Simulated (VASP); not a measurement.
# Gap, carriers and strain in TlCl, part 6 of 8

Aim: the gap of TlCl, the masses at its band edges and their response to strain. The start is a computed cell from the Materials Project.

VASP 6.6.1, plane waves and PAW; the level of theory is named at each step.

So far, least gap on mesh and path (eV): step 3 (bands on a dense mesh, LDA) 2.14; step 5 (bands with spin-orbit coupling, LDA, spin-orbit coupling) 1.99; step 8 (bands on the mesh of the strain series, LDA) 2.14; step 10 (bands of the strained cell, strain hydrostatic -0.5 %, LDA) 2.09.

## (12) Bands of the strained cell, strain hydrostatic 0.5 %

Level of this step: LDA; plane waves and PAW (Tl_d, Cl) (VASP).

INCAR

```
SYSTEM = TlCl
PREC = Accurate
ENCUT = 400
EDIFF = 1E-06
NELM = 100
ISMEAR = 0
SIGMA = 0.02
LREAL = .FALSE.
ALGO = Normal
GGA = CA
NBANDS = 22
LORBIT = 11
LWAVE = .FALSE.
LCHARG = .FALSE.
KPAR = 4
ISIF = 2
```

POSCAR

```
TlCl
1.0
    0.0000000000      3.2356487550      3.2356487550
    3.2356487550      0.0000000000      3.2356487550
    3.2356487550      3.2356487550      0.0000000000
Tl Cl
1 1
Direct
    0.0000000000      0.0000000000      0.0000000000
    0.5000000000      0.5000000000      0.5000000000
```

KPOINTS

```
Automatic mesh
0
Gamma
8 8 8
0 0 0
```

KPOINTS_OPT

```
Line mode
16
Line-mode
Reciprocal
  0.00000000   0.00000000   0.00000000 GAMMA
  0.50000000   0.00000000   0.50000000 X

  0.50000000   0.00000000   0.50000000 X
  0.50000000   0.25000000   0.75000000 W

  0.50000000   0.25000000   0.75000000 W
  0.37500000   0.37500000   0.75000000 K

  0.37500000   0.37500000   0.75000000 K
  0.00000000   0.00000000   0.00000000 GAMMA

  0.00000000   0.00000000   0.00000000 GAMMA
  0.50000000   0.50000000   0.50000000 L

  0.50000000   0.50000000   0.50000000 L
  0.62500000   0.25000000   0.62500000 U

  0.62500000   0.25000000   0.62500000 U
  0.50000000   0.25000000   0.75000000 W

  0.50000000   0.25000000   0.75000000 W
  0.50000000   0.50000000   0.50000000 L

  0.50000000   0.50000000   0.50000000 L
  0.37500000   0.37500000   0.75000000 K

  0.62500000   0.25000000   0.62500000 U
  0.50000000   0.00000000   0.50000000 X
```

PAW data sets: Tl_d and Cl (LDA family, release 64).

Run with:

```
$ mpirun -np 4 vasp_std
```

The log of the run:

```text
[... set-up lines as in an earlier step ...]
 entering main loop
       N       E                     dE             d eps       ncg     rms          rms(c)
DAV:   1     0.859715245273E+02    0.85972E+02   -0.81735E+03  1332   0.629E+02
DAV:   2    -0.329835443734E+01   -0.89270E+02   -0.85106E+02  1550   0.171E+02
DAV:   3    -0.720502932800E+01   -0.39067E+01   -0.38904E+01  1566   0.304E+01
DAV:   4    -0.723739798109E+01   -0.32369E-01   -0.32365E-01  1486   0.328E+00
[...]
DAV:  10    -0.687797277851E+01    0.83167E-04   -0.69226E-04  1480   0.103E-01    0.181E-02
DAV:  11    -0.687797350124E+01   -0.72273E-06   -0.33674E-05  1602   0.229E-02    0.278E-02
DAV:  12    -0.687797328026E+01    0.22097E-06   -0.23339E-06  1448   0.683E-03
   1 F= -.68779733E+01 E0= -.68779733E+01  d E =-.297639E-32
 Start KPOINTS_OPT (optional k-point list driver)
k-point batch [1-29\160]
       N       E                     dE             ncg
DAV:   1    -0.100146736220E+04   -0.13247E+05     1372
DAV:   2    -0.341869235293E+04   -0.24172E+04     1566
DAV:   3    -0.350780121169E+04   -0.89109E+02     1592
DAV:   4    -0.350850649915E+04   -0.70529E+00     1470
DAV:   5    -0.350851723443E+04   -0.10735E-01     1644
DAV:   6    -0.350851745187E+04   -0.21743E-03     1494
DAV:   7    -0.350851745738E+04   -0.55096E-05     1674
DAV:   8    -0.350851745751E+04   -0.12808E-06     1048
[...]
k-point batch [146-160\160]
       N       E                     dE             ncg
DAV:   1     0.659223975700E+04   -0.93930E+04      708
DAV:   2     0.532955356875E+04   -0.12627E+04      804
DAV:   3     0.528342598422E+04   -0.46128E+02      838
DAV:   4     0.528305132582E+04   -0.37466E+00      766
DAV:   5     0.528304561962E+04   -0.57062E-02      884
DAV:   6     0.528304550419E+04   -0.11543E-03      766
DAV:   7     0.528304550095E+04   -0.32381E-05      918
DAV:   8     0.528304550087E+04   -0.81171E-07      542
```

Wall time 27 s (4 MPI ranks of Intel Xeon 6975P-C (Granite Rapids), shared host); peak memory 0.65 GiB; 1.7 min of CPU time.

Parts of OUTCAR (step 12):

```text
  Total       -1.1837916     -1.1837916     -1.1837916     -0.0000000      0.0000000     -0.0000000
  in kB      -27.9944362    -27.9944362    -27.9944362     -0.0000000      0.0000000     -0.0000000
  external PRESSURE =     -27.9944362 kB  Pullay stress =       0.0000000 kB

 POSITION                                       TOTAL-FORCE (eV/Angst)
 -----------------------------------------------------------------------------------
      0.00000      0.00000      0.00000        -0.000000     -0.000000     -0.000000
      3.23565      3.23565      3.23565         0.000000      0.000000      0.000000
 -----------------------------------------------------------------------------------
    total drift:                                0.000000      0.000000      0.000000

  FREE ENERGIE OF THE ION-ELECTRON SYSTEM (eV)
  ---------------------------------------------------
  free  energy   TOTEN  =        -6.8779732803 eV

  energy  without entropy=       -6.8779732803  energy(sigma->0) =       -6.87797328

[... 2 parts as in an earlier step ...]

[... 1 further part left out ...]
[key lines of the parts left out:]
E-fermi :   1.3450
```

The run ends at a pressure of -2.80 GPa.

## (13) Strained cell, atoms relaxed, strain along x -0.5 %

Edit INCAR of step 12 so:

```diff
@@ -10,3 +10,3 @@
 GGA = CA
-NBANDS = 22
+NBANDS = 16
 LORBIT = 11
@@ -15,2 +15,5 @@
 KPAR = 4
+IBRION = 2
+NSW = 30
 ISIF = 2
+EDIFFG = -0.003
```

POSCAR

```
TlCl
1.0
    0.0000000000      3.2195510000      3.2195510000
    3.2034532450      0.0000000000      3.2195510000
    3.2034532450      3.2195510000      0.0000000000
Tl Cl
1 1
Direct
    0.0000000000      0.0000000000      0.0000000000
    0.5000000000      0.5000000000      0.5000000000
```

KPOINTS is that of step 12.

Run with:

```
$ mpirun -np 4 vasp_std
```

The log of the run:

```text
[... set-up lines as in an earlier step ...]
 entering main loop
       N       E                     dE             d eps       ncg     rms          rms(c)
DAV:   1     0.804766763979E+02    0.80477E+02   -0.86476E+03  2024   0.873E+02
DAV:   2    -0.392889129425E+01   -0.84406E+02   -0.82245E+02  2328   0.200E+02
DAV:   3    -0.722008370538E+01   -0.32912E+01   -0.32860E+01  2368   0.363E+01
DAV:   4    -0.724337320258E+01   -0.23289E-01   -0.23288E-01  2608   0.356E+00
[...]
DAV:  11    -0.689927715972E+01    0.22686E-04   -0.15520E-04  2304   0.564E-02    0.113E-02
DAV:  12    -0.689927735155E+01   -0.19183E-06   -0.10011E-05  2344   0.182E-02    0.982E-03
DAV:  13    -0.689927727598E+01    0.75570E-07   -0.15458E-06  2160   0.701E-03
   1 F= -.68992773E+01 E0= -.68992773E+01  d E =-.689928E+01
[...]
reached required accuracy - stopping structural energy minimisation
```

Wall time 11 s (4 MPI ranks); peak memory 0.64 GiB.

From OUTCAR (step 13):

```text
  Total       -0.9917969     -1.0492963     -1.0492963      0.0000000      0.0000000     -0.0000000
  in kB      -23.9273337    -25.3145221    -25.3145221      0.0000000      0.0000000     -0.0000000
  external PRESSURE =     -24.8521260 kB  Pullay stress =       0.0000000 kB

 POSITION                                       TOTAL-FORCE (eV/Angst)
 -----------------------------------------------------------------------------------
      0.00000      0.00000      0.00000         0.000000     -0.000000      0.000000
      3.20345      3.21955      3.21955         0.000000      0.000000     -0.000000
 -----------------------------------------------------------------------------------
    total drift:                                0.000000      0.000000      0.000000

  FREE ENERGIE OF THE ION-ELECTRON SYSTEM (eV)
  ---------------------------------------------------
  free  energy   TOTEN  =        -6.8992772760 eV

  energy  without entropy=       -6.8992772760  energy(sigma->0) =       -6.89927728

[... 1 part as in an earlier step ...]

[... 3 further parts left out ...]
[key lines of the parts left out:]
E-fermi :   1.5157
```

The run keeps the 16 symmetry operations of its start, so it cannot find a distortion of lower symmetry.

The forces vanish from the start, and no atom moves.

## (14) Bands of the strained cell, strain along x -0.5 %

Edit INCAR of step 13 so:

```diff
@@ -10,3 +10,3 @@
 GGA = CA
-NBANDS = 16
+NBANDS = 22
 LORBIT = 11
@@ -15,5 +15,2 @@
 KPAR = 4
-IBRION = 2
-NSW = 30
 ISIF = 2
-EDIFFG = -0.003
```

POSCAR is that of step 13.

KPOINTS is that of step 13.

KPOINTS_OPT

```
Line mode
16
Line-mode
Reciprocal
  0.00000000   0.00000000   0.00000000 GAMMA
  0.50000000   0.00000000   0.50000000 X

  0.50000000   0.00000000   0.50000000 X
  0.75251888   0.25251888   0.50000000 Y

  0.75251888   0.25251888   0.50000000 Y
  0.75251888   0.37625944   0.37625944 S

  0.75251888   0.37625944   0.37625944 S
  0.00000000   0.00000000   0.00000000 GAMMA

  0.00000000   0.00000000   0.00000000 GAMMA
  0.00000000  -0.50000000  -0.50000000 Z

  0.00000000  -0.50000000  -0.50000000 Z
  0.24748112  -0.37625944  -0.37625944 S1

  0.24748112  -0.37625944  -0.37625944 S1
  0.50000000   0.00000000   0.00000000 N

  0.50000000   0.00000000   0.00000000 N
  0.50000000  -0.25000000   0.25000000 P

  0.50000000  -0.25000000   0.25000000 P
  0.24748112  -0.50000000  -0.25251888 Y1

  0.24748112  -0.50000000  -0.25251888 Y1
  0.00000000  -0.50000000  -0.50000000 Z

  0.50000000   0.00000000   0.50000000 X
  0.50000000  -0.25000000   0.25000000 P
```

Run with:

```
$ mpirun -np 4 vasp_std
```

The log of the run:

```text
[... set-up lines as in an earlier step ...]
 entering main loop
       N       E                     dE             d eps       ncg     rms          rms(c)
DAV:   1     0.871217310702E+02    0.87122E+02   -0.81310E+03  2692   0.631E+02
DAV:   2    -0.353411758161E+01   -0.90656E+02   -0.87364E+02  3132   0.175E+02
DAV:   3    -0.721438965176E+01   -0.36803E+01   -0.36637E+01  3234   0.299E+01
DAV:   4    -0.724331670022E+01   -0.28927E-01   -0.28924E-01  3022   0.314E+00
[...]
DAV:  10    -0.689927878810E+01    0.56360E-04   -0.53207E-04  3062   0.917E-02    0.139E-02
DAV:  11    -0.689927762417E+01    0.11639E-05   -0.42614E-05  3302   0.250E-02    0.257E-02
DAV:  12    -0.689927750959E+01    0.11458E-06   -0.29038E-06  3010   0.754E-03
   1 F= -.68992775E+01 E0= -.68992775E+01  d E =-.676504E-27
 Start KPOINTS_OPT (optional k-point list driver)
k-point batch [1-59\176]
       N       E                     dE             ncg
DAV:   1    -0.163289342381E+04   -0.28754E+05     2724
DAV:   2    -0.675783766304E+04   -0.51249E+04     3120
DAV:   3    -0.695218557073E+04   -0.19435E+03     3244
DAV:   4    -0.695372894619E+04   -0.15434E+01     2970
DAV:   5    -0.695375273859E+04   -0.23792E-01     3418
DAV:   6    -0.695375321916E+04   -0.48057E-03     3034
DAV:   7    -0.695375323142E+04   -0.12263E-04     3454
DAV:   8    -0.695375323170E+04   -0.28183E-06     2060
[...]
k-point batch [119-176\176]
       N       E                     dE             ncg
DAV:   1    -0.135265091961E+04   -0.34903E+05     2744
DAV:   2    -0.619514001751E+04   -0.48425E+04     3100
DAV:   3    -0.636755071253E+04   -0.17241E+03     3290
DAV:   4    -0.636887642959E+04   -0.13257E+01     2904
DAV:   5    -0.636889664938E+04   -0.20220E-01     3424
DAV:   6    -0.636889705024E+04   -0.40086E-03     3022
DAV:   7    -0.636889706043E+04   -0.10189E-04     3494
DAV:   8    -0.636889706067E+04   -0.24815E-06     2066
```

Wall time 30 s (4 MPI ranks); peak memory 0.83 GiB.

From OUTCAR (step 14):

```text
  Total       -0.9928192     -1.0503610     -1.0503610      0.0000000      0.0000000     -0.0000000
  in kB      -23.9519979    -25.3402074    -25.3402074      0.0000000      0.0000000     -0.0000000
  external PRESSURE =     -24.8774709 kB  Pullay stress =       0.0000000 kB

 POSITION                                       TOTAL-FORCE (eV/Angst)
 -----------------------------------------------------------------------------------
      0.00000      0.00000      0.00000         0.000000      0.000000     -0.000000
      3.20345      3.21955      3.21955         0.000000     -0.000000      0.000000
 -----------------------------------------------------------------------------------
    total drift:                                0.000000      0.000000      0.000000

  FREE ENERGIE OF THE ION-ELECTRON SYSTEM (eV)
  ---------------------------------------------------
  free  energy   TOTEN  =        -6.8992775096 eV

  energy  without entropy=       -6.8992775096  energy(sigma->0) =       -6.89927751

[... 1 part as in an earlier step ...]

[... 2 further parts left out ...]
[key lines of the parts left out:]
E-fermi :   1.5377
```

The electronic bands at the labelled points (eV, zero at the valence-band top; v1 is the highest filled band, c1 the lowest empty one):

```csv
point,v4,v3,v2,v1,c1,c2,c3,c4
Γ,-4.15,-1.87,-1.85,-1.85,6.73,6.73,6.79,8.71
X,-3.64,-3.15,-2.35,-2.33,4.79,6.04,6.10,6.20
Y,-4.25,-2.77,-2.75,-0.95,4.18,4.83,4.87,9.51
S,-4.33,-2.94,-2.10,-1.41,4.16,4.80,5.39,7.91
Γ,-4.15,-1.87,-1.85,-1.85,6.73,6.73,6.79,8.71
Z,-3.64,-3.16,-2.34,-2.34,4.84,6.04,6.04,6.18
S1,-4.33,-2.94,-2.10,-1.41,4.16,4.80,5.39,7.91
N,-5.14,-1.69,-1.68,0.00,2.13,4.55,4.58,9.07
P,-4.27,-2.74,-2.74,-0.92,4.20,4.82,4.82,9.61
Y1,-4.25,-2.77,-2.75,-0.95,4.18,4.83,4.87,9.51
Z,-3.64,-3.16,-2.34,-2.34,4.84,6.04,6.04,6.18
jump to X,-3.64,-3.15,-2.35,-2.33,4.79,6.04,6.10,6.20
P,-4.27,-2.74,-2.74,-0.92,4.20,4.82,4.82,9.61
```

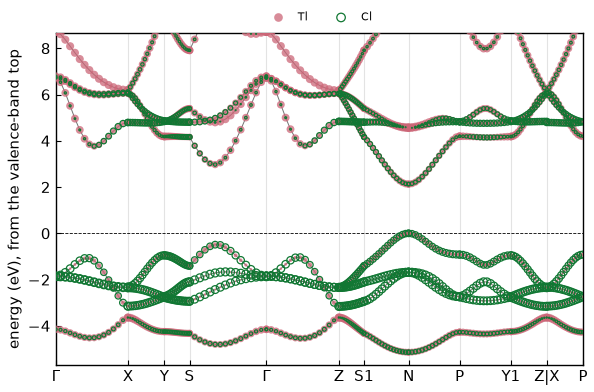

Electronic bands along the path; dots are coloured as in the legend, and their area grows with the weight.

Between step 8 and this run (strain along x -0.5 %) the value for the least gap on mesh and path moves from 2.14 eV to 2.13 eV.

## (15) Strained cell, atoms relaxed, strain along x 0.5 %

Edit INCAR of step 14 so:

```diff
@@ -10,3 +10,3 @@
 GGA = CA
-NBANDS = 22
+NBANDS = 16
 LORBIT = 11
@@ -15,2 +15,5 @@
 KPAR = 4
+IBRION = 2
+NSW = 30
 ISIF = 2
+EDIFFG = -0.003
```

POSCAR

```
TlCl
1.0
    0.0000000000      3.2195510000      3.2195510000
    3.2356487550      0.0000000000      3.2195510000
    3.2356487550      3.2195510000      0.0000000000
Tl Cl
1 1
Direct
    0.0000000000      0.0000000000      0.0000000000
    0.5000000000      0.5000000000      0.5000000000
```

KPOINTS is that of step 14.

Run with:

```
$ mpirun -np 4 vasp_std
```

The log of the run:

```text
[... set-up lines as in an earlier step ...]
 entering main loop
       N       E                     dE             d eps       ncg     rms          rms(c)
DAV:   1     0.823047129749E+02    0.82305E+02   -0.86477E+03  2024   0.870E+02
DAV:   2    -0.385379270043E+01   -0.86159E+02   -0.83571E+02  2392   0.203E+02
DAV:   3    -0.721697649557E+01   -0.33632E+01   -0.33583E+01  2296   0.367E+01
DAV:   4    -0.724070775315E+01   -0.23731E-01   -0.23729E-01  2632   0.365E+00
[...]
DAV:  10    -0.688896648236E+01   -0.11464E-03   -0.29406E-04  2336   0.891E-02    0.237E-02
DAV:  11    -0.688894666752E+01    0.19815E-04   -0.14221E-04  2320   0.535E-02    0.112E-02
DAV:  12    -0.688894682614E+01   -0.15862E-06   -0.92493E-06  2408   0.175E-02
   1 F= -.68889468E+01 E0= -.68889468E+01  d E =-.688895E+01
[...]
reached required accuracy - stopping structural energy minimisation
```

The job ended after 10 s (4 MPI ranks; peak memory 0.65 GiB).

From OUTCAR (step 15):

```text
  Total       -1.1432414     -1.0913270     -1.0913270      0.0000000      0.0000000     -0.0000000
  in kB      -27.3065315    -26.0665461    -26.0665461      0.0000000      0.0000000     -0.0000000
  external PRESSURE =     -26.4798746 kB  Pullay stress =       0.0000000 kB

 POSITION                                       TOTAL-FORCE (eV/Angst)
 -----------------------------------------------------------------------------------
      0.00000      0.00000      0.00000         0.000000      0.000000     -0.000000
      3.23565      3.21955      3.21955         0.000000     -0.000000      0.000000
 -----------------------------------------------------------------------------------
    total drift:                                0.000000      0.000000      0.000000

  FREE ENERGIE OF THE ION-ELECTRON SYSTEM (eV)
  ---------------------------------------------------
  free  energy   TOTEN  =        -6.8889468261 eV

  energy  without entropy=       -6.8889468261  energy(sigma->0) =       -6.88894683

[... 2 parts as in an earlier step ...]

[... 2 further parts left out ...]
[key lines of the parts left out:]
E-fermi :   1.3991
```

The forces vanish from the start, and no atom moves.

(Continued in part 7 of 8.)

[Lines on the potential files, build, host, timing and source positions are cut from VASP's logs without a mark.]

[Logs are printed without paths, hosts, clocks, repeated set-up lines and the standing remarks that a program may print on its own settings, such as how far it seeks lower states.]

[Hosts, paths, dates, database ids (printed as entryN), source tags and the programs' standing remarks are cut or masked in the printed files.]

[In band tables of VASP the shares of atoms and orbitals are scaled to a sum of 1 inside the atoms' spheres.]
